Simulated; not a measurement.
## Cd3P2: field-gradient calculation

System: Cd3P2 (Pn-3m, 10 atoms in the cell).
Method: DFT, r2SCAN, plane-wave PAW, default files, scalar-relativistic, no spin polarisation.

It belongs to a series of runs on one base structure; here: functional r2SCAN at the relaxed positions. Figures and captions count atoms from 1; the log counts them from 0 in places.

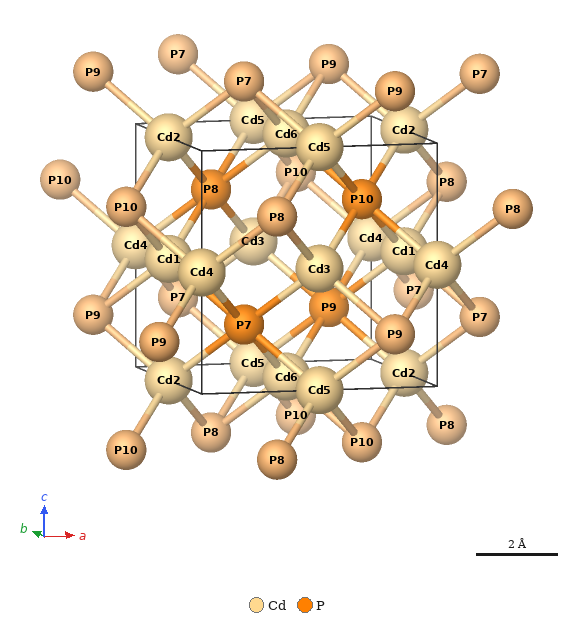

Figure 1. The input geometry (ball-and-stick view of the cell of the calculation, seen slightly off an axis; neighbours outside the cell are drawn fainter; atoms are numbered from 1 in the order of the input).

**The input**
```yaml
crystal:
  lattice:
    - [6.06, 0.0, 0.0]
    - [0.0, 6.06, 0.0]
    - [0.0, 0.0, 6.06]
  atoms:
    - { symbol: Cd, position: [0.0, 0.5, 0.5] }
    - { symbol: Cd, position: [0.0, 0.5, 0.0] }
    - { symbol: Cd, position: [0.5, 0.0, 0.5] }
    - { symbol: Cd, position: [0.0, 0.0, 0.5] }
    - { symbol: Cd, position: [0.5, 0.0, 0.0] }
    - { symbol: Cd, position: [0.5, 0.5, 0.0] }
    - { symbol: P, position: [0.25, 0.25, 0.25] }
    - { symbol: P, position: [0.25, 0.75, 0.75] }
    - { symbol: P, position: [0.75, 0.75, 0.25] }
    - { symbol: P, position: [0.75, 0.25, 0.75] }
kpoints:
  mp_grid: { grid: [5, 5, 5] }
scf:
  occupations: { method: fermi_dirac, width: 0.01 }
hamiltonian:
  xc: r2scan
  pseudopotentials: { kind: paw }
output:
  forces: true
  stress: true
  populations: true
  efg: { contact_densities: true }
```

Run on 1 thread of Arm Neoverse V2, 24 GiB of memory available, shared host.

Launch command:
```bash
dft run input.yaml --threads 1 --pin off --max-ram 3072MiB --backend cpu --events-out ev --progress --plain --runs-dir out
```

**The program's output**
```
Cd: output.efg is read without spin–orbit coupling, which moves field gradients at and beside such atoms by some per cent and up to a factor of two; PAW files take it under magnetization.noncollinear and magnetization.spin_orbit
Engine: dft, aarch64-unknown-linux-gnu
Pseudopotentials: kind: paw
Pseudopotential: Cd, paw, valence charge 20, recommended cutoff 500 eV (meta_gga), Cd.paw
Pseudopotential: P, paw, valence charge 5, recommended cutoff 500 eV (meta_gga), P.paw
Functional definition: r2SCAN
  parameter k0 = 0.174
  parameter k1 = 0.065
  parameter a1 = 4.9479
  exchange = r2scan_x(k0 = k0, k1 = k1, a1 = a1)
  correlation = r2scan_c
Crystal: 10 atoms, lattice volume = 222.545 Å³
Basis set: ecut = 500 eV, 5695 PW (Γ), exchange–correlation on 180×180×180 points (64 copies of the dense FFT grid, shifted against one another)
Bands: 84, of which v1, the nominal top of the filled ones, is band 70 counted from 1 (69 counted from 0)
Symmetry: 48 space group operations
Space group: Pn-3m (ITA 224), of the structure as read, at distance tolerance 6.1e-5 Å
k-points: 10 of 125
Non-local potential: Cd, projectors of the file, l = 0: 3, l = 1: 2, l = 2: 2, l = 3: 1
Non-local potential: P, projectors of the file, l = 0: 2, l = 1: 2, l = 2: 2
PAW form: soft (Blöchl's): semilocal exchange-correlation on the pseudo side does not see the compensation charge
PAW frozen core: Cd, regenerated for the run's functional (the file was generated under x = pbe(κ = 0.804, μ = 0.2195149727645171), c = pbe(β = 0.06672455060314922))
PAW frozen core: P, regenerated for the run's functional (the file was generated under x = pbe(κ = 0.804, μ = 0.2195149727645171), c = pbe(β = 0.06672455060314922))
PAW one-centre angular grid: Cd, 590 points (default); XC on 160 Gauss nodes
PAW one-centre angular grid: P, 302 points (default); XC on 160 Gauss nodes
Initial density: superposition of atomic densities (neutral atoms: chi_scale 0, normalization atom), corrected by the library's trained network
Initial wavefunctions: pseudopotential atomic-orbital guess
Functional: x = r2scan, c = r2scan; τ floored in thin density (d = 2e-4 eV/Å³)
SCF iter   1: F=—  HF=-52644.962279 eV  |F-HF|=—  |Δ(HF+E_count)|=         —  Δρ=6.51e-3  dr2=6.73e-2  dr2_τ=7.85e-2  ethr=1.77e-3  ⟨swp⟩=7.5  Hψ=3661  notcnv=0  defer=7
preconditioner: auto → Resta (q_TF=auto, 2.525 Å⁻¹)  ε∞=5.0  [insulator: Δε(μ)=0.067 eV  Ē_g=11.918 eV  σ=0.010 eV  W_gap=0.66  n_scr=56 (ndim 8)  ℏωp=23.9 eV  f_vac=0.099  D(μ)=1.08/eV (n_scr^D=0)  ε∞_Penn≈5.0]
SCF iter   2: F=—  HF=-52645.021302 eV  |F-HF|=—  |Δ(HF+E_count)|=   5.90e-2  Δρ=3.91e-3  dr2=2.73e-2  dr2_τ=2.47e-3  ethr=4.81e-5  ⟨swp⟩=3.0  Hψ=1562  notcnv=0  defer=70
SCF iter   3: F=—  HF=-52645.024939 eV  |F-HF|=—  |Δ(HF+E_count)|=   3.64e-3  Δρ=6.28e-4  dr2=1.33e-3  dr2_τ=6.57e-5  ethr=1.95e-5  ⟨swp⟩=2.8  Hψ=1326  notcnv=0  defer=70
SCF iter   4: F=—  HF=-52645.025189 eV  |F-HF|=—  |Δ(HF+E_count)|=   2.51e-4  Δρ=2.91e-4  dr2=2.66e-4  dr2_τ=4.37e-6  ethr=9.53e-7  ⟨swp⟩=2.1  Hψ=1298  notcnv=0  defer=70
SCF iter   5: F=—  HF=-52645.025272 eV  |F-HF|=—  |Δ(HF+E_count)|=   8.29e-5  Δρ=8.85e-5  dr2=2.43e-5  dr2_τ=5.24e-7  ethr=1.90e-7  ⟨swp⟩=2.0  Hψ=1250  notcnv=0  defer=70
SCF iter   6: F=—  HF=-52645.025235 eV  |F-HF|=—  |Δ(HF+E_count)|=   3.75e-5  Δρ=2.10e-5  dr2=8.71e-7  dr2_τ=3.17e-8  ethr=1.73e-8  ⟨swp⟩=2.0  Hψ=1231  notcnv=0  defer=70
SCF iter   7: F=-52645.025236 eV  HF=-52645.025236 eV  |F-HF|=9.61e-9  |Δ(HF+E_count)|=   1.02e-6  Δρ=2.32e-6  dr2=1.21e-8  dr2_τ=1.61e-9  ethr=7.14e-11  ⟨swp⟩=13.5  Hψ=4265  notcnv=0
SCF 1 converged in 7 iterations: F = -52645.025236 eV  dr2 = 1.21e-8
  greatest PAW one-centre occupation: 1.001 electrons in one spin orbital (limit 2), on the Cd atom at site 5 (counted from 0), in its partial waves of l = 1
SCF converged after 7 iterations
Free energy (F): -52645.025236 eV
Harris-Foulkes:  -52645.025236 eV  (|F-HF|=9.61e-9)
Internal energy: -52645.024928 eV  (E = F + TS)
E sigma→0 (E₀):  -52645.025082 eV
Entropy (-TS):   -0.000307 eV (-0.031 meV/atom)
Fermi energy:    10.409094 eV
--- Per-component energies (eV) ---
  E_band       = -2929.205778
  E_kinetic    = 3317.068878
  E_local      = -22790.452330  (includes V_loc(G=0)·N_el)
  E_nonlocal   = 337.988303
  E_hartree    = 10611.508061
  E_xc         = -1247.799248
  E_vxc        = -1741.545555  (∫ρ·V_xc dr)
  E_paw        = -26935.466385  (= ΣΔE_a)
  E_vpaw       = -3391.020346  (= ΣTr[D̂ρ^β])
  E_aug_tail   = 0.000036  (compensation charges beyond the density's cutoff)
  E_vtau       = 115.737734  (kinetic-family band-sum trace: ∫τ·v_τ [+ j·A + Jᵃ·Aᵃ] dr)
  E_ewald      = -15934.120252
  E_core_change = -3.751993  (= ΣΔE_core)
  E_smearing   = -0.000307  (= −TS)
  E_closure    = 0.000000  (closes the sum)
  Σ components = -52645.025236   (vs F -52645.025236, Δ=0.00e0)
--- Forces (eV/Å), atoms counted from 1 ---
  atom   1  Cd    -0.00000000     0.00000000    -0.00000000
  atom   2  Cd     0.00000000    -0.00000000    -0.00000000
  atom   3  Cd     0.00000000    -0.00000000     0.00000000
  atom   4  Cd     0.00000000     0.00000000     0.00000000
  atom   5  Cd    -0.00000000     0.00000000     0.00000000
  atom   6  Cd     0.00000000     0.00000000     0.00000000
  atom   7  P      0.00000000     0.00000000    -0.00000000
  atom   8  P      0.00000000    -0.00000000     0.00000000
  atom   9  P      0.00000000    -0.00000000    -0.00000000
  atom  10  P      0.00000000    -0.00000000    -0.00000000
  max |Σ_I F_I| component: 4.63e-18 eV/Å
--- Stress (GPa, compression-positive) ---
        4.788084      -0.000000       0.000000
        0.000000       4.788084       0.000000
        0.000000       0.000000       4.788084
  P = ⅓ Tr σ = 4.7881 GPa (47.881 kbar)
--- PAW observables at the nuclei: V_zz in 10²¹ V/m², potentials from the cell's mean, atoms counted from 1 ---
  atom   1  Cd V_zz =    -3.015291   η = 0.0000   by run symmetry: allowed
            electrostatic potential = -7705.967310 V   contact ρ = 1035235.212217 e/Å³
  atom   2  Cd V_zz =    -3.015291   η = 0.0000   by run symmetry: allowed
            electrostatic potential = -7705.967310 V   contact ρ = 1035235.212217 e/Å³
  atom   3  Cd V_zz =    -3.015291   η = 0.0000   by run symmetry: allowed
            electrostatic potential = -7705.967310 V   contact ρ = 1035235.212217 e/Å³
  atom   4  Cd V_zz =    -3.015291   η = 0.0000   by run symmetry: allowed
            electrostatic potential = -7705.967310 V   contact ρ = 1035235.212217 e/Å³
  atom   5  Cd V_zz =    -3.015291   η = 0.0000   by run symmetry: allowed
            electrostatic potential = -7705.967310 V   contact ρ = 1035235.212217 e/Å³
  atom   6  Cd V_zz =    -3.015291   η = 0.0000   by run symmetry: allowed
            electrostatic potential = -7705.967310 V   contact ρ = 1035235.212217 e/Å³
  atom   7  P  V_zz =    -7.791918   η = 0.0000   by run symmetry: allowed
            electrostatic potential = -1496.849224 V   contact ρ = 15994.805965 e/Å³
  atom   8  P  V_zz =    -7.791918   η = 0.0000   by run symmetry: allowed
            electrostatic potential = -1496.849224 V   contact ρ = 15994.805965 e/Å³
  atom   9  P  V_zz =    -7.791918   η = 0.0000   by run symmetry: allowed
            electrostatic potential = -1496.849224 V   contact ρ = 15994.805965 e/Å³
  atom  10  P  V_zz =    -7.791918   η = 0.0000   by run symmetry: allowed
            electrostatic potential = -1496.849224 V   contact ρ = 15994.805965 e/Å³
--- Band table (eV; the first three rows and the last of 10) ---
  k-point 0: bands = ["-95.6049", "-95.6040", "-95.6040", "-95.6024", "-95.6024", "-95.6014", "-55.7998", "-55.7998", "-55.7998", "-55.7997", "-55.7997", "-55.7997", "-55.7697", "-55.7697", "-55.7697", "-55.7696", "-55.7696", "-55.7696", "-55.6981", "-55.6981", "-55.6981", "-55.6981", "-55.6981", "-55.6981", "-1.9532", "-1.3544", "-1.3544", "-1.3544", "0.1910", "0.2140", "0.2140", "0.2485", "0.2485", "0.2485", "0.3071", "0.3071", "0.8078", "0.8624", "0.8624", "0.8624", "1.0237", "1.0380", "1.0380", "1.0380", "1.2017", "1.2017", "1.2017", "1.2287", "1.2287", "1.2287", "1.3661", "1.3661", "1.4650", "1.4650", "1.7099", "2.0279", "2.0279", "2.0279", "4.4677", "4.4677", "6.8382", "6.8382", "6.8382", "7.2655", "8.1558", "8.1558", "8.1558", "10.2340", "10.4022", "10.4022", "10.4022", "10.4824", "10.4824", "11.6821", "11.6821", "11.6821", "14.3640", "14.3640", "14.3640", "15.2535", "17.4573", "17.6768", "17.6768", "19.1954"]
  k-point 1: bands = ["-95.6048", "-95.6040", "-95.6038", "-95.6025", "-95.6023", "-95.6016", "-55.7998", "-55.7998", "-55.7997", "-55.7997", "-55.7969", "-55.7969", "-55.7725", "-55.7725", "-55.7697", "-55.7697", "-55.7696", "-55.7696", "-55.6982", "-55.6982", "-55.6981", "-55.6981", "-55.6981", "-55.6981", "-1.8774", "-1.3890", "-1.3449", "-1.3449", "0.2084", "0.2151", "0.2198", "0.2994", "0.3000", "0.3000", "0.3385", "0.4071", "0.7831", "0.7831", "0.8369", "0.8732", "1.0158", "1.0158", "1.0253", "1.0339", "1.1784", "1.1784", "1.1896", "1.1959", "1.1959", "1.2280", "1.3229", "1.3476", "1.4003", "1.4696", "1.6351", "1.6960", "2.1504", "2.1504", "4.5728", "4.9182", "6.3210", "6.7974", "6.7974", "7.3915", "7.6804", "8.1324", "8.1324", "9.2833", "10.0234", "10.0234", "10.9144", "11.3440", "11.4885", "11.9023", "12.3236", "12.3236", "13.8156", "14.7445", "14.7445", "15.5700", "16.8701", "17.1056", "17.6321", "17.6321"]
  k-point 2: bands = ["-95.6045", "-95.6042", "-95.6034", "-95.6029", "-95.6021", "-95.6018", "-55.7998", "-55.7998", "-55.7997", "-55.7997", "-55.7894", "-55.7893", "-55.7801", "-55.7800", "-55.7697", "-55.7697", "-55.7696", "-55.7696", "-55.6982", "-55.6982", "-55.6981", "-55.6981", "-55.6980", "-55.6980", "-1.6932", "-1.5040", "-1.3292", "-1.3292", "0.2167", "0.2170", "0.2421", "0.2752", "0.4306", "0.4306", "0.6028", "0.6246", "0.6246", "0.6952", "0.8867", "0.9257", "0.9552", "0.9552", "0.9949", "1.0029", "1.0428", "1.1292", "1.1530", "1.1530", "1.1624", "1.1624", "1.2282", "1.2758", "1.3051", "1.3079", "1.4856", "1.5277", "2.3298", "2.3298", "4.9061", "5.5050", "5.8169", "6.6496", "6.6496", "6.7815", "7.7774", "8.3756", "8.3756", "8.4214", "9.3551", "9.3551", "11.6900", "12.2260", "12.5647", "13.0563", "13.1342", "13.7612", "13.7612", "15.1282", "15.3870", "15.3870", "15.8342", "15.8342", "16.0226", "16.1169"]
  k-point 9: bands = ["-95.6037", "-95.6034", "-95.6034", "-95.6029", "-95.6029", "-95.6027", "-55.7894", "-55.7894", "-55.7894", "-55.7893", "-55.7893", "-55.7893", "-55.7801", "-55.7801", "-55.7801", "-55.7800", "-55.7800", "-55.7800", "-55.6985", "-55.6981", "-55.6981", "-55.6981", "-55.6980", "-55.6980", "-1.4474", "-1.4062", "-1.3890", "-1.3890", "0.4675", "0.4675", "0.4905", "0.5598", "0.5598", "0.6748", "0.6748", "0.7230", "0.7746", "0.7746", "0.8405", "0.8783", "0.8987", "0.8987", "0.9553", "0.9653", "0.9653", "0.9790", "1.0085", "1.0085", "1.0799", "1.0919", "1.1180", "1.1180", "1.1238", "1.1238", "1.5805", "1.7986", "1.7986", "2.2510", "3.9280", "3.9280", "4.3540", "6.6280", "8.1617", "8.1617", "8.7623", "8.9546", "8.9546", "9.4408", "9.8381", "9.8381", "10.6958", "11.1890", "11.1890", "13.7602", "13.7602", "14.3313", "14.4006", "14.4006", "14.9192", "15.4398", "16.2499", "16.2499", "16.3444", "16.6463"]
--- Löwdin populations: 10 sites ---
  site symbol       q [e]
     0     Cd     18.7822
     1     Cd     18.7822
     2     Cd     18.7822
     3     Cd     18.7822
     4     Cd     18.7822
     5     Cd     18.7822
     6      P      6.5111
     7      P      6.5111
     8      P      6.5111
     9      P      6.5111
  spilling = 0.009016 (of n_electrons = 140.000000)
```

**Key numbers**

- outcome: converged
- space group (tolerance 0.01 Å): Pn-3m (224)
- electrons treated: 140
- free energy: −52645.0252 eV
- Fermi energy: 10.409 eV
- pressure: 4.79 GPa
- field gradient V_zz (10²¹ V/m²): Cd −3.02, Cd −3.02, Cd −3.02, Cd −3.02, Cd −3.02, Cd −3.02, P −7.79, P −7.79 (the first 8 of 10 sites)
- largest force (length of the vector): under 0.001 eV/Å
- wall time: 31 s
- peak memory: 0.89 GiB

**Remarks**

The program warns: the field gradients leave out spin–orbit coupling.
